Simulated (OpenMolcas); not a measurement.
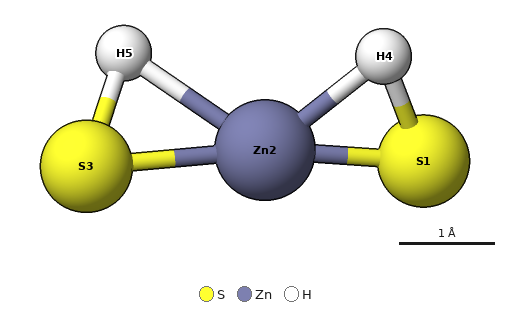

The structure (ball-and-stick view, seen on its broad side; atoms are numbered from 1 in the order of the input). Sticks mark near contacts. Bond lengths as drawn: H–S 1.35 to 1.41 Å, H–Zn 1.63 to 1.84 Å and S–Zn 1.70 to 1.91 Å.

**Property calculation, with input and output: ZnH2S2 (part 1 of 3)**

System: ZnH2S2.
Method: APF/ANO-L-VDZ, UKS, PCM solvent carbontetrachloride (OpenMolcas 26.06).

The geometry: force field.

### The input
```
* H2S2Zn Kohn-Sham DFT

&GATEWAY
  Coord
  5
  angstrom
  S       -0.538200       0.406900      -1.716800
  Zn       0.066500       0.315300      -0.127600
  S        0.900300       0.468400       1.581600
  H       -1.190800      -0.411700      -0.862600
  H        0.812100      -0.852500       1.084100
  Basis = ANO-L-VDZ
  Group = NoSym
  RF-Input
  PCM-Model
  Solvent=carbontetrachloride
  End of RF-Input

&SEWARD

&SCF
  UHF
  KSDFT = HYB_GGA_XC_APF
  Scramble = 0.1
  PrOrbitals = 1 2

&LOPROP
  NoField
```

Machine: 1 thread of Arm Neoverse V2, 24 GiB of memory available, shared host.

Command:
```bash
export MOLCAS_MEM=1860
pymolcas job.inp > job.log
```

### Log
```
--- Start Module: gateway ---

                                              &GATEWAY

                       available to each process: 1.9 GB of memory, 1 thread

++    Symmetry information:
      ---------------------

                    Character Table for C1

                             E
                    a        1  x, y, xy, Rz, z, xz, Ry, yz, Rx, I
--

++    Basis set information:
      ----------------------

      Basis set label: S.ANO-L...4S3P.

      Electronic valence basis set:
      ------------------
      Associated Effective Charge  16.000000 au
      Associated Actual Charge     16.000000 au
      Nuclear Model: Point charge

      Shell  nPrim  nBasis  Cartesian Spherical Contaminant
         s      17       4        X
         p      12       3        X

      Basis set label: ZN.ANO-L...5S4P2D.

      Electronic valence basis set:
      ------------------
      Associated Effective Charge  30.000000 au
      Associated Actual Charge     30.000000 au
      Nuclear Model: Point charge

      Shell  nPrim  nBasis  Cartesian Spherical Contaminant
         s      21       5        X
         p      15       4        X
         d      10       2                 X

      Basis set label: S.ANO-L...4S3P.

      Electronic valence basis set:
      ------------------
      Associated Effective Charge  16.000000 au
      Associated Actual Charge     16.000000 au
      Nuclear Model: Point charge

      Shell  nPrim  nBasis  Cartesian Spherical Contaminant
         s      17       4        X
         p      12       3        X

      Basis set label: H.ANO-L...2S.

      Electronic valence basis set:
      ------------------
      Associated Effective Charge   1.000000 au
      Associated Actual Charge      1.000000 au
      Nuclear Model: Point charge

      Shell  nPrim  nBasis  Cartesian Spherical Contaminant
         s       8       2        X
--

++    Molecular structure info:
      -------------------------

                    ************************************************
                    **** Cartesian Coordinates / bohr, angstrom ****
                    ************************************************

     Center  Label                x              y              z                     x              y              z
        1      S1              -1.017051       0.768930      -3.244282             -0.538200       0.406900      -1.716800
        2      ZN2              0.125667       0.595831      -0.241129              0.066500       0.315300      -0.127600
        3      S3               1.701320       0.885148       2.988791              0.900300       0.468400       1.581600
        4      H4              -2.250286      -0.778000      -1.630078             -1.190800      -0.411700      -0.862600
        5      H5               1.534647      -1.610992       2.048652              0.812100      -0.852500       1.084100

                    ***************************************
                    *    InterNuclear Distances / bohr    *
                    ***************************************

               1 S1            2 ZN2           3 S3            4 H4            5 H5
    1 S1       0.000000
    2 ZN2      3.217871        0.000000
    3 S3       6.801047        3.605381        0.000000
    4 H4       2.553334        3.075994        6.302000        0.000000
    5 H5       6.339585        3.478273        2.672518        5.343467        0.000000

                    *******************************************
                    *    InterNuclear Distances / angstrom    *
                    *******************************************

               1 S1            2 ZN2           3 S3            4 H4            5 H5
    1 S1       0.000000
    2 ZN2      1.702824        0.000000
    3 S3       3.598959        1.907885        0.000000
    4 H4       1.351166        1.627746        3.334875        0.000000
    5 H5       3.354764        1.840623        1.414236        2.827641        0.000000
--

            Nuclear Potential Energy            355.82349610 au

--- Stop Module: gateway /rc=_RC_ALL_IS_WELL_ ---

--- Start Module: seward ---

                                              &SEWARD

                       available to each process: 1.9 GB of memory, 1 thread

               SEWARD will generate:
                  Multipole Moment integrals up to order  2
                  Kinetic Energy integrals
                  Nuclear Attraction integrals (point charge)
                  One-Electron Hamiltonian integrals
                  Velocity integrals
                  Reaction Field integrals (PCM)
                  Orbital angular momentum around (  0.2247   0.6819  -0.1783 )
                  Velocity quadrupole around (  0.2247   0.6819  -0.1783 )
                  Two-Electron Repulsion integrals

                   Integrals are discarded if absolute value <: 1.00E-14
                   Integral cutoff threshold is set to       <: 1.00E-16

            Nuclear Potential Energy            355.82349610 au

      Basis set specifications :
      Symmetry species         a
      Basis functions           57

--- Stop Module: seward /rc=_RC_ALL_IS_WELL_ ---
--- Module seward spent 2 seconds ---

--- Start Module: scf ---

                                                &SCF

                       available to each process: 1.9 GB of memory, 1 thread

++    Input section:
      --------------

      Header of the integral files:

      Cartesian coordinates in angstrom:
      -----------------------------------------------------
      No.  Label        X            Y            Z
      -----------------------------------------------------
       1   S1        -0.53820000   0.40690000  -1.71680000
       2   ZN2        0.06650000   0.31530000  -0.12760000
       3   S3         0.90030000   0.46840000   1.58160000
       4   H4        -1.19080000  -0.41170000  -0.86260000
       5   H5         0.81210000  -0.85250000   1.08410000
      -----------------------------------------------------
      Nuclear repulsion energy =  355.82349610
--

++    Orbital specifications:
      -----------------------

      Symmetry species               1
                                     a
      Frozen orbitals                0
      Occupied orbitals alpha       32
      Occupied orbitals beta        32
      Secondary orbitals alpha      25
      Secondary orbitals beta       25
      Deleted orbitals               0
      Total number of orbitals      57
      Number of basis functions     57
--

      Molecular charge                           0.000

      Polarizable Continuum Model (PCM) activated
      Solvent: carbontetrachloride
      Version: Dielectric
      Average area for surface element on the cavity boundary: 0.4000 angstrom^2
      Minimum radius for added spheres: 0.2000 angstrom
      Calculation type: equilibrium

      Numerical integration parameters
      --------------------------------
      Radial quadrature type:                         MHL
      Size of radial grid:                            75
      Lebedev angular grid:                           29
      Angular grid pruned with the crowding factor:  3.00E+00
                                 and fading factor:  6.00E+00
      Screening threshold for integral computation:   1.00E-11
      Radial quadrature accuracy:                     1.00E-25
      Maximum batch size:                             128
      AO values are stored on disk
      The same grid will be used for all iterations.

      DFT functional specifications
      -----------------------------
      Using Libxc version: 6.2.2
      Please cite the following reference:
      S. Lehtola, C. Steigemann, M. J.T. Oliveira, and M. A.L. Marques.,  SoftwareX 7, 1–5 (2018) doi:10.1016/j.softx.2017.11.002

      * APF hybrid functional

++    Optimization specifications:
      ----------------------------

      SCF Algorithm: Conventional USCF
      D(i)-D(i-1) density differences are used
      Number of density matrices in core                 5
      Maximum number of NDDO SCF iterations            400
      Maximum number of HF SCF iterations              400
      Threshold for SCF energy change             1.00E-09
      Threshold for density matrix                1.00E-04
      Threshold for Fock matrix                   1.50E-04
      Threshold for linear dependence             1.00E-09
      Threshold at which DIIS is turned on        1.50E-01
      Maximum depth in the DIIS procedure                5
      Maximum depth in the BFGS Hessian update          30
      Threshold at which QNR/C2DIIS is turned on  7.50E-02
      Threshold for Norm(delta) (QNR/C2DIIS)      1.00E-03
      All orbitals punched on: UHFORB
--

      Input vectors read from INPORB
      Orbital file label: *Guess orbitals
      Start orbitals are scrambled in order to introduce symmetry breaking

++ Convergence information
                               UHF [...]      iterations: Energy and convergence statistics

Iter     Tot. [...]      One-elec.       Two-elec.     Energy      Max Dij or  Max Fij      DNorm      TNorm      AccCon     Time
         Energy          Energy          Energy        Change      Delta Norm                                                in Sec.

 The total and one-electron energies are shifted by a value of      2000. a.u.

   1  -576.216612479 -1981.327247178  1249.854537338   0.00E+00    5.18E-01*   8.88E-02*    1.15E+01   2.81E+02   None         1.
   2  -573.359059339 -1949.440261925  1220.825105226   2.86E+00*   3.33E-01*   2.12E-01*    2.67E+01   2.79E+02   EDIIS        1.
   3  -576.413992194 -1988.739075336  1257.068985782  -3.05E+00*   2.37E-01*   7.20E-02*    5.65E+00   2.83E+02   EDIIS        1.
   4  -576.399109777 -1980.920892273  1249.265685136   1.49E-02*   4.23E-02*   4.94E-02*    3.78E+00   2.81E+02   EDIIS        1.
   5  -576.505339294 -1988.703990742  1256.942554088  -1.06E-01*   9.47E-02*   2.79E-02*    7.97E-01   2.82E+02   c2DIIS       1.
   6  -576.505657475 -1984.478990148  1252.717235312  -3.18E-04*   7.96E-03*   9.38E-03*    9.80E-01   2.82E+02   c2DIIS       1.
   7  -576.512819514 -1986.133881451  1254.364964577  -7.16E-03*   2.42E-02*   1.71E-03*    1.09E-01   2.82E+02   QNRc2DIIS    1.
   8  -576.512793883 -1985.559403511  1253.790512267   2.56E-05*   1.12E-02*   3.99E-03*    5.85E-02   2.82E+02   QNRc2DIIS    1.
   9  -576.512862794 -1985.898963950  1254.130003796  -6.89E-05*   3.15E-03*   8.45E-04*    2.49E-02   2.82E+02   QNRc2DIIS    1.
  10  -576.512865456 -1985.876630279  1254.107667463  -2.66E-06*   1.01E-03*   1.20E-04     6.77E-03   2.82E+02   QNRc2DIIS    1.
  11  -576.512865742 -1985.883240322  1254.114277219  -2.86E-07*   1.42E-04    5.10E-06     2.34E-03   2.82E+02   QNRc2DIIS    1.
  12  -576.512865743 -1985.882154633  1254.113191529  -8.86E-10    5.68E-05    5.46E-06     3.61E-04   2.82E+02   QNRc2DIIS    1.

       Convergence after  12 Iterations
--

 *****************************************************************************************************************************
 *                                             SCF/KS-DFT Program, Final results                                             *
 *                                                       Final Results                                                       *
 *****************************************************************************************************************************

::    Total KS-DFT energy                           -2576.5128657428
      One-electron energy                           -3985.8821546327
      Two-electron energy                            1254.1131915293
      Nuclear repulsion energy                        155.2560973606
      Kinetic energy (interpolated)                  2575.4586401893
      Virial theorem                                    1.0004093351
      Total spin, S(S+1)                                0.0000000001
      Total spin, S                                     0.0000000001
      Max non-diagonal density matrix element           0.0000158129
      Max non-diagonal Fock matrix element              0.0000022553

      All orbitals with orbital energies smaller than  E(LUMO)+0.5 are printed

++    Molecular orbitals:
      -------------------

      Title: UKS-DFT orbitals (alpha)

      Molecular orbitals for symmetry species 1: a

      Basis set list:
        1 S1     1s                 13 S1     4pz                25 ZN2    4py                37 ZN2    3d1+               49 S3     3py
        2 S1     2s                 14 ZN2    1s                 26 ZN2    5py                38 ZN2    4d1+               50 S3     4py
        3 S1     3s                 15 ZN2    2s                 27 ZN2    2pz                39 ZN2    3d2+               51 S3     2pz
        4 S1     4s                 16 ZN2    3s                 28 ZN2    3pz                40 ZN2    4d2+               52 S3     3pz
        5 S1     2px                17 ZN2    4s                 29 ZN2    4pz                41 S3     1s                 53 S3     4pz
        6 S1     3px                18 ZN2    5s                 30 ZN2    5pz                42 S3     2s                 54 H4     1s
        7 S1     4px                19 ZN2    2px                31 ZN2    3d2-               43 S3     3s                 55 H4     2s
        8 S1     2py                20 ZN2    3px                32 ZN2    4d2-               44 S3     4s                 56 H5     1s
        9 S1     3py                21 ZN2    4px                33 ZN2    3d1-               45 S3     2px                57 H5     2s
       10 S1     4py                22 ZN2    5px                34 ZN2    4d1-               46 S3     3px
       11 S1     2pz                23 ZN2    2py                35 ZN2    3d0                47 S3     4px
       12 S1     3pz                24 ZN2    3py                36 ZN2    4d0                48 S3     2py

  Index Energy  Occupation Coefficients ...

    1 -347.5088    1.0000         14 ZN2    1s     ( 1.000),

    2  -88.9632    1.0000          1 S1     1s     ( 1.000),

    3  -88.9528    1.0000         41 S3     1s     ( 1.000),

    4  -42.3612    1.0000         15 ZN2    2s     ( 1.000),

    5  -37.3151    1.0000         19 ZN2    2px    ( 0.570),    27 ZN2    2pz    ( 0.821),

    6  -37.3139    1.0000         19 ZN2    2px    ( 0.442),    23 ZN2    2py    ( 0.855),

    7  -37.3130    1.0000         19 ZN2    2px    (-0.693),    23 ZN2    2py    ( 0.518),    27 ZN2    2pz    ( 0.502),

    8   -8.0034    1.0000          2 S1     2s     ( 0.996),

    9   -7.9842    1.0000         42 S3     2s     ( 0.997),

   10   -5.9494    1.0000          8 S1     2py    (-0.531),    11 S1     2pz    ( 0.796),

   11   -5.9421    1.0000          5 S1     2px    ( 0.760),    11 S1     2pz    ( 0.529),

   12   -5.9371    1.0000          5 S1     2px    (-0.581),     8 S1     2py    ( 0.759),

   13   -5.9307    1.0000         48 S3     2py    ( 0.884),    51 S3     2pz    ( 0.447),

   14   -5.9239    1.0000         45 S3     2px    ( 0.490),    48 S3     2py    (-0.451),    51 S3     2pz    ( 0.746),

   15   -5.9194    1.0000         45 S3     2px    ( 0.861),    51 S3     2pz    (-0.494),

   16   -4.9470    1.0000         16 ZN2    3s     ( 1.000),

   17   -3.3449    1.0000         20 ZN2    3px    ( 0.464),    28 ZN2    3pz    ( 0.887),

   18   -3.3209    1.0000         20 ZN2    3px    ( 0.481),    24 ZN2    3py    ( 0.844),

   19   -3.3180    1.0000         20 ZN2    3px    (-0.744),    24 ZN2    3py    ( 0.536),    28 ZN2    3pz    ( 0.399),

   20   -0.8628    1.0000          3 S1     3s     ( 0.569),

   21   -0.7792    1.0000         43 S3     3s     ( 0.682),

   22   -0.6376    1.0000         31 ZN2    3d2-   ( 0.352),    33 ZN2    3d1-   ( 0.566),    35 ZN2    3d0    (-0.503),

   23   -0.6207    1.0000         33 ZN2    3d1-   ( 0.590),    35 ZN2    3d0    ( 0.545),    37 ZN2    3d1+   (-0.373),

   24   -0.5902    1.0000         35 ZN2    3d0    ( 0.460),    37 ZN2    3d1+   ( 0.591),    39 ZN2    3d2+   ( 0.390),

   25   -0.5820    1.0000         31 ZN2    3d2-   ( 0.478),    39 ZN2    3d2+   ( 0.739),

   26   -0.5807    1.0000         31 ZN2    3d2-   ( 0.668),    37 ZN2    3d1+   ( 0.455),    39 ZN2    3d2+   (-0.419),

   27   -0.4461    1.0000          3 S1     3s     ( 0.493),     9 S1     3py    ( 0.281),    43 S3     3s     ( 0.334),    49 S3     3py    ( 0.264),
                                  54 H4     1s     (-0.410),    56 H5     1s     (-0.289),

   28   -0.4109    1.0000          3 S1     3s     (-0.288),     6 S1     3px    (-0.227),    33 ZN2    3d1-   (-0.227),    43 S3     3s     ( 0.442),
                                  49 S3     3py    ( 0.409),    54 H4     1s     ( 0.302),    56 H5     1s     (-0.447),

   29   -0.3674    1.0000          3 S1     3s     ( 0.352),    17 ZN2    4s     (-0.664),    52 S3     3pz    ( 0.344),
```

Run time: the OpenMolcas run behind this (5 atoms in its input) needed 14 s on one thread of Arm Neoverse V2. The machine was shared with other jobs.
